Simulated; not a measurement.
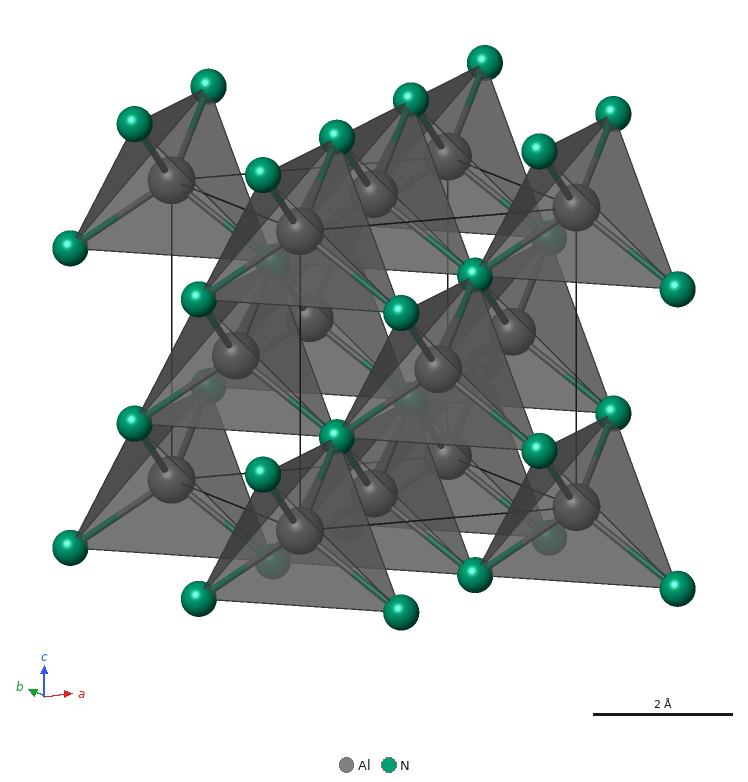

Figure 1. The input geometry (polyhedral view of the cell 4 times as large as that of the calculation, set on its symmetry axes, seen at an oblique angle; polyhedra are completed across the faces of the cell).

AlN: geometry relaxation (part 1 of 2)

System: AlN (F-43m, 2 atoms in the cell).
Method: DFT PBE, scalar-relativistic, plane waves, PAW, no spin polarisation.

The structure derives from a Materials Project entry. It belongs to a series of runs on one base structure; here: relaxed at 16 GPa.

### The input
```yaml
crystal:
  lattice:
    - [0.0, 2.2015871044, 2.2015871044]
    - [2.2015871044, 0.0, 2.2015871044]
    - [2.2015871044, 2.2015871044, 0.0]
  atoms:
    - { symbol: Al, position: [0.0, 0.0, 0.0] }
    - { symbol: "N", position: [0.75, 0.75, 0.75] }
basis:
  ecutwfc: 420
kpoints:
  mp_grid: { grid: [10, 10, 10] }
hamiltonian:
  xc: pbe
scf:
  occupations: { method: fixed }
output:
  forces: true
  stress: true
  eigenvalues: true
relax:
  adjacent_minimum: "off"
  f_tol: 0.001
  max_steps: 60
  cell: { stress_tol: 0.02, p_target: 16.0 }
```

Run on 1 thread of Arm Neoverse V1, 24 GiB of memory available, shared host.

Launched with:
```bash
dft run input.yaml --threads 1 --pin off --max-ram 3072MiB --backend cpu --events-out ev --progress --plain --runs-dir out
```

### The program's output
```
Engine: dft, aarch64-unknown-linux-gnu
Pseudopotentials: kind: paw
Pseudopotential: Al, paw, valence charge 3, recommended cutoff 420 eV (normal), Al.paw
Pseudopotential: N, paw, valence charge 5, recommended cutoff 420 eV (normal), N.paw
Functional definition: PBE
  parameter kappa = 0.804
  parameter beta = 0.06672455060314922
  exchange = pbe_x(kappa = kappa, mu = beta*pi^2/3)
  correlation = pbe_c(beta = beta)
Crystal: 2 atoms, lattice volume = 21.342 Å³
Basis set: ecut = 420 eV, 411 PW (Γ), exchange–correlation on 48×48×48 points (8 copies of the dense FFT grid, shifted against one another)
Bands: 8, of which v1, the nominal top of the filled ones, is band 4 counted from 1 (3 counted from 0)
Symmetry: 24 space group operations
Space group: F-43m (ITA 216), of the structure as read, at distance tolerance 2.8e-5 Å
k-points: 47 of 1000 (time reversal used)
Non-local potential: Al, projectors of the file, l = 0: 2, l = 1: 2, l = 2: 1
Non-local potential: N, projectors of the file, l = 0: 2, l = 1: 2, l = 2: 1
PAW form: soft (Blöchl's): semilocal exchange-correlation on the pseudo side does not see the compensation charge
PAW one-centre angular grid: Al, 110 points (default); XC on 64 Gauss nodes
PAW one-centre angular grid: N, 110 points (default); XC on 64 Gauss nodes
Initial density: superposition of atomic densities (neutral atoms: chi_scale 0, normalization atom), corrected by the library's trained network
Initial wavefunctions: pseudopotential atomic-orbital guess
Functional: x = pbe(κ = 0.804, μ = 0.2195149727645171), c = pbe(β = 0.06672455060314922)
SCF iter   1: F=—  HF=-924.210919 eV  |F-HF|=—  |Δ(HF+E_count)|=         —  Δρ=6.97e-4  dr2=3.54e-5  ethr=1.77e-3  ⟨swp⟩=4.6  Hψ=2496  notcnv=0  defer=12
preconditioner: auto → none  [insulator: Δε(μ)=3.314 eV  Ē_g=15.171 eV  n_scr=0 (ndim 8)  ℏωp=22.7 eV  f_vac=0.000  ε∞_Penn≈3.2]
SCF iter   2: F=—  HF=-924.211060 eV  |F-HF|=—  |Δ(HF+E_count)|=   1.41e-4  Δρ=3.33e-4  dr2=7.87e-6  ethr=4.43e-7  ⟨swp⟩=2.0  Hψ=1036  notcnv=0  defer=92
SCF iter   3: F=—  HF=-924.211096 eV  |F-HF|=—  |Δ(HF+E_count)|=   3.57e-5  Δρ=1.59e-4  dr2=3.94e-6  ethr=9.83e-8  ⟨swp⟩=2.0  Hψ=564  notcnv=0  defer=92
iter 4 did not close the SCF: its close was put off for the readings that it lacked (scf_convergence_deferred on its scf_iter line)
SCF iter   4: F=-924.211096 eV  HF=-924.211096 eV  |F-HF|=8.72e-8  |Δ(HF+E_count)|=   1.69e-7  Δρ=1.72e-5  dr2=1.98e-8  ethr=4.92e-8  ⟨swp⟩=2.6  Hψ=543  notcnv=0  defer=92
iter 5 did not close the SCF: its close was put off for the readings that it lacked (scf_convergence_deferred on its scf_iter line)
SCF iter   5: F=-924.211096 eV  HF=-924.211096 eV  |F-HF|=1.77e-9  |Δ(HF+E_count)|=   8.96e-8  Δρ=3.39e-6  dr2=9.00e-10  ethr=2.47e-10  ⟨swp⟩=2.2  Hψ=540  notcnv=0  defer=92
SCF iter   6: F=-924.211096 eV  HF=-924.211096 eV  |F-HF|=1.11e-11  |Δ(HF+E_count)|=   2.01e-9  Δρ=2.84e-7  dr2=7.12e-12  ethr=1.12e-11  ⟨swp⟩=3.5  Hψ=1942  notcnv=0
SCF 1 converged in 6 iterations: F = -924.211096 eV  dr2 = 7.12e-12
  greatest PAW one-centre occupation: 0.787 electrons in one spin orbital (limit 2), on the N atom at site 1 (counted from 0), in its partial waves of l = 0
relax step   1: F+E_penalty+E_count = -924.21109637 eV  Δ(F+E_penalty+E_count) = +0.000e0 eV  max|allowed force component| = 2.267e-16 eV/Å  Δτ_max = 0.0000 Å  P = +0.003 GPa  Ω = 21.342 Å³  (6 SCF iters, dr2 threshold 1.00e-7 eV, accepted)
Crystal: 2 atoms, lattice volume = 20.467 Å³
Initial density: handed on by an earlier stage of this run
Initial wavefunctions: those handed on with the density
iter 1 solved again at ethr=2.67e-4 eV; its pass at ethr=3.10e-3 eV (dr2=2.14e-2 eV) is discarded
SCF iter   1: F=—  HF=-924.196687 eV  |F-HF|=—  |Δ(HF+E_count)|=         —  Δρ=9.68e-3  dr2=2.18e-2  ethr=2.67e-4  ⟨swp⟩=1.0  Hψ=2898  notcnv=0  defer=23
preconditioner: auto → none  [insulator: Δε(μ)=3.470 eV  Ē_g=15.642 eV  n_scr=0 (ndim 8)  ℏωp=23.2 eV  f_vac=0.000  ε∞_Penn≈3.2]
SCF iter   2: F=—  HF=-924.190997 eV  |F-HF|=—  |Δ(HF+E_count)|=   5.69e-3  Δρ=4.35e-3  dr2=2.62e-3  ethr=2.67e-4  ⟨swp⟩=2.3  Hψ=639  notcnv=0  defer=92
SCF iter   3: F=—  HF=-924.190161 eV  |F-HF|=—  |Δ(HF+E_count)|=   8.37e-4  Δρ=9.00e-4  dr2=1.14e-4  ethr=3.28e-5  ⟨swp⟩=2.4  Hψ=618  notcnv=0  defer=92
SCF iter   4: F=—  HF=-924.190165 eV  |F-HF|=—  |Δ(HF+E_count)|=   4.00e-6  Δρ=7.79e-5  dr2=5.87e-7  ethr=1.43e-6  ⟨swp⟩=2.7  Hψ=650  notcnv=0  defer=84
SCF iter   5: F=-924.190165 eV  HF=-924.190165 eV  |F-HF|=7.29e-9  |Δ(HF+E_count)|=   5.46e-7  Δρ=6.34e-6  dr2=4.06e-9  ethr=2.50e-9  ⟨swp⟩=6.0  Hψ=2168  notcnv=0
SCF 2 converged in 5 iterations: F = -924.190165 eV  dr2 = 4.06e-9
  greatest PAW one-centre occupation: 0.789 electrons in one spin orbital (limit 2), on the N atom at site 1 (counted from 0), in its partial waves of l = 0
relax step   2: F+E_penalty+E_count = -924.19016509 eV  Δ(F+E_penalty+E_count) = +2.093e-2 eV  max|allowed force component| = 9.483e-17 eV/Å  Δτ_max = 0.0000 Å  P = +8.952 GPa  Ω = 20.467 Å³  energy of the carried Pulay correction = +2.727e-3 eV  (5 SCF iters, dr2 threshold 2.00e-7 eV, accepted)
Crystal: 2 atoms, lattice volume = 19.828 Å³
Basis set: ecut = 420 eV, 387 PW (Γ), exchange–correlation on 48×48×48 points (8 copies of the dense FFT grid, shifted against one another)
iter 1 solved again at ethr=1.62e-4 eV; its pass at ethr=3.10e-3 eV (dr2=1.30e-2 eV) is discarded
SCF iter   1: F=—  HF=-924.145421 eV  |F-HF|=—  |Δ(HF+E_count)|=         —  Δρ=7.71e-3  dr2=1.32e-2  ethr=1.62e-4  ⟨swp⟩=1.0  Hψ=2867  notcnv=0  defer=31
preconditioner: auto → none  [insulator: Δε(μ)=3.457 eV  Ē_g=15.944 eV  n_scr=0 (ndim 8)  ℏωp=23.6 eV  f_vac=0.000  ε∞_Penn≈3.2]
SCF iter   2: F=—  HF=-924.141868 eV  |F-HF|=—  |Δ(HF+E_count)|=   3.55e-3  Δρ=3.29e-3  dr2=1.41e-3  ethr=1.62e-4  ⟨swp⟩=2.3  Hψ=638  notcnv=0  defer=92
SCF iter   3: F=—  HF=-924.141405 eV  |F-HF|=—  |Δ(HF+E_count)|=   4.63e-4  Δρ=7.01e-4  dr2=6.47e-5  ethr=1.76e-5  ⟨swp⟩=2.4  Hψ=618  notcnv=0  defer=92
SCF iter   4: F=—  HF=-924.141408 eV  |F-HF|=—  |Δ(HF+E_count)|=   2.31e-6  Δρ=6.21e-5  dr2=3.56e-7  ethr=8.09e-7  ⟨swp⟩=2.8  Hψ=627  notcnv=0  defer=72
SCF iter   5: F=-924.141408 eV  HF=-924.141408 eV  |F-HF|=3.90e-9  |Δ(HF+E_count)|=   3.16e-7  Δρ=4.70e-6  dr2=2.16e-9  ethr=2.50e-9  ⟨swp⟩=6.0  Hψ=2159  notcnv=0
SCF 3 converged in 5 iterations: F = -924.141408 eV  dr2 = 2.16e-9
  greatest PAW one-centre occupation: 0.791 electrons in one spin orbital (limit 2), on the N atom at site 1 (counted from 0), in its partial waves of l = 0
relax step   3: F+E_penalty+E_count = -924.14140787 eV  Δ(F+E_penalty+E_count) = +4.876e-2 eV  max|allowed force component| = 9.021e-17 eV/Å  Δτ_max = 0.0000 Å  P = +16.691 GPa  Ω = 19.828 Å³  energy of the carried Pulay correction = +4.795e-3 eV  (5 SCF iters, dr2 threshold 2.00e-7 eV, accepted)
Crystal: 2 atoms, lattice volume = 19.883 Å³
iter 1 solved again at ethr=1.32e-6 eV; its pass at ethr=3.10e-3 eV (dr2=1.06e-4 eV) is discarded
SCF iter   1: F=—  HF=-924.146890 eV  |F-HF|=—  |Δ(HF+E_count)|=         —  Δρ=6.95e-4  dr2=1.07e-4  ethr=1.32e-6  ⟨swp⟩=1.0  Hψ=2624  notcnv=0
preconditioner: auto → none  [insulator: Δε(μ)=3.340 eV  Ē_g=15.862 eV  n_scr=0 (ndim 8)  ℏωp=23.6 eV  f_vac=0.000  ε∞_Penn≈3.2]
SCF iter   2: F=—  HF=-924.146886 eV  |F-HF|=—  |Δ(HF+E_count)|=   3.79e-6  Δρ=2.93e-4  dr2=1.12e-5  ethr=1.32e-6  ⟨swp⟩=2.3  Hψ=579  notcnv=0  defer=50
SCF iter   3: F=—  HF=-924.146882 eV  |F-HF|=—  |Δ(HF+E_count)|=   3.74e-6  Δρ=6.17e-5  dr2=4.97e-7  ethr=1.40e-7  ⟨swp⟩=2.5  Hψ=537  notcnv=0  defer=3
SCF iter   4: F=-924.146882 eV  HF=-924.146882 eV  |F-HF|=1.90e-9  |Δ(HF+E_count)|=   1.96e-7  Δρ=5.62e-6  dr2=2.93e-9  ethr=2.50e-9  ⟨swp⟩=6.0  Hψ=2174  notcnv=0
SCF 4 converged in 4 iterations: F = -924.146882 eV  dr2 = 2.93e-9
relax step   4: F+E_penalty+E_count = -924.14688179 eV  Δ(F+E_penalty+E_count) = -5.474e-3 eV  max|allowed force component| = 7.401e-17 eV/Å  Δτ_max = 0.0000 Å  P = +15.974 GPa  Ω = 19.883 Å³  energy of the carried Pulay correction = +4.613e-3 eV  (4 SCF iters, dr2 threshold 2.00e-7 eV, accepted)
Crystal: 2 atoms, lattice volume = 19.881 Å³
iter 1 solved again at ethr=1.83e-9 eV; its pass at ethr=3.10e-3 eV (dr2=1.46e-7 eV) is discarded
SCF iter   1: F=—  HF=-924.146666 eV  |F-HF|=—  |Δ(HF+E_count)|=         —  Δρ=2.83e-5  dr2=1.50e-7  ethr=1.83e-9  ⟨swp⟩=1.0  Hψ=2624  notcnv=0
preconditioner: auto → none  [insulator: Δε(μ)=3.350 eV  Ē_g=15.868 eV  n_scr=0 (ndim 8)  ℏωp=23.6 eV  f_vac=0.000  ε∞_Penn≈3.2]
SCF iter   2: F=—  HF=-924.146691 eV  |F-HF|=—  |Δ(HF+E_count)|=   2.50e-5  Δρ=1.14e-5  dr2=1.99e-8  ethr=1.83e-9  ⟨swp⟩=2.0  Hψ=564  notcnv=0
SCF iter   3: F=-924.146691 eV  HF=-924.146691 eV  |F-HF|=2.86e-10  |Δ(HF+E_count)|=   6.54e-9  Δρ=2.21e-6  dr2=4.46e-10  ethr=2.03e-11  ⟨swp⟩=4.0  Hψ=2124  notcnv=0
SCF 5 converged in 3 iterations: F = -924.146691 eV  dr2 = 4.46e-10
relax step   5: F+E_penalty+E_count = -924.14669063 eV  Δ(F+E_penalty+E_count) = +1.912e-4 eV  max|allowed force component| = 5.782e-17 eV/Å  Δτ_max = 0.0000 Å  P = +16.000 GPa  Ω = 19.881 Å³  energy of the carried Pulay correction = +4.620e-3 eV  (3 SCF iters, dr2 threshold 1.63e-9 eV, accepted)
Initial wavefunctions: pseudopotential atomic-orbital guess (no wavefunctions were taken with the density)
iter 1 solved again at ethr=4.83e-8 eV; its pass at ethr=3.10e-3 eV (dr2=3.87e-6 eV) is discarded
SCF iter   1: F=—  HF=-924.143480 eV  |F-HF|=—  |Δ(HF+E_count)|=         —  Δρ=3.35e-4  dr2=2.96e-6  ethr=4.83e-8  ⟨swp⟩=3.0  Hψ=3506  notcnv=0  defer=44
preconditioner: auto → none  [insulator: Δε(μ)=3.349 eV  Ē_g=15.868 eV  n_scr=0 (ndim 8)  ℏωp=23.6 eV  f_vac=0.000  ε∞_Penn≈3.2]
SCF iter   2: F=—  HF=-924.143513 eV  |F-HF|=—  |Δ(HF+E_count)|=   3.28e-5  Δρ=1.62e-4  dr2=8.08e-7  ethr=3.71e-8  ⟨swp⟩=2.6  Hψ=556  notcnv=0  defer=21
SCF iter   3: F=—  HF=-924.143514 eV  |F-HF|=—  |Δ(HF+E_count)|=   1.20e-6  Δρ=5.66e-5  dr2=2.09e-7  ethr=1.01e-8  ⟨swp⟩=2.6  Hψ=545  notcnv=0
SCF iter   4: F=—  HF=-924.143514 eV  |F-HF|=—  |Δ(HF+E_count)|=   1.85e-7  Δρ=5.30e-6  dr2=1.38e-9  ethr=2.61e-9  ⟨swp⟩=2.1  Hψ=550  notcnv=0
SCF iter   5: F=—  HF=-924.143514 eV  |F-HF|=—  |Δ(HF+E_count)|=   2.31e-9  Δρ=3.32e-7  dr2=1.15e-11  ethr=1.73e-11  ⟨swp⟩=2.8  Hψ=594  notcnv=0
SCF iter   6: F=-924.143514 eV  HF=-924.143514 eV  |F-HF|=6.82e-13  |Δ(HF+E_count)|=  5.23e-12  Δρ=8.98e-8  dr2=6.32e-13  ethr=1.00e-12  ⟨swp⟩=5.6  Hψ=1850  notcnv=0
SCF 6 converged in 6 iterations: F = -924.143514 eV  dr2 = 6.32e-13
relax step   6: F+E_penalty+E_count = -924.14351430 eV  Δ(F+E_penalty+E_count) = +3.176e-3 eV  max|allowed force component| = 6.476e-17 eV/Å  Δτ_max = 0.0000 Å  P = +15.688 GPa  Ω = 19.881 Å³  stress off target by 3.12e-1 GPa  SCF on the basis re-selected at this cell (its energy is not comparable with the rows above)  (6 SCF iters)
basis re-selected at this cell: Δ(F+E_penalty+E_count) = +3.176e-3 eV, ΔP = -0.312 GPa vs the last step (what re-selecting the basis moved, of the pressure what is left beyond the Pulay correction that the steps carried, after the strain that the cell walked since its last selection, with what the two solves' SCF thresholds leave and, on support functions, any second-order correction that the steps lacked; it is no measure of the basis error at this ecutwfc). This SCF's stress stands 3.12e-1 GPa from its target on what of the cell is left free (relax.cell.stress_tol is 2.00e-2 GPa) and its largest allowed force component is 6.48e-17 eV/Å (relax.f_tol is 1.00e-3 eV/Å): not within both, so this SCF does not close the relaxation
Crystal: 2 atoms, lattice volume = 19.857 Å³
iter 1 solved again at ethr=2.54e-7 eV; its pass at ethr=3.10e-3 eV (dr2=2.04e-5 eV) is discarded
```

The PBE cell relaxation behind this (2 atoms in its input) took 9.7 s on one thread of Arm Neoverse V1. The machine was shared with other jobs. The program was a development build.
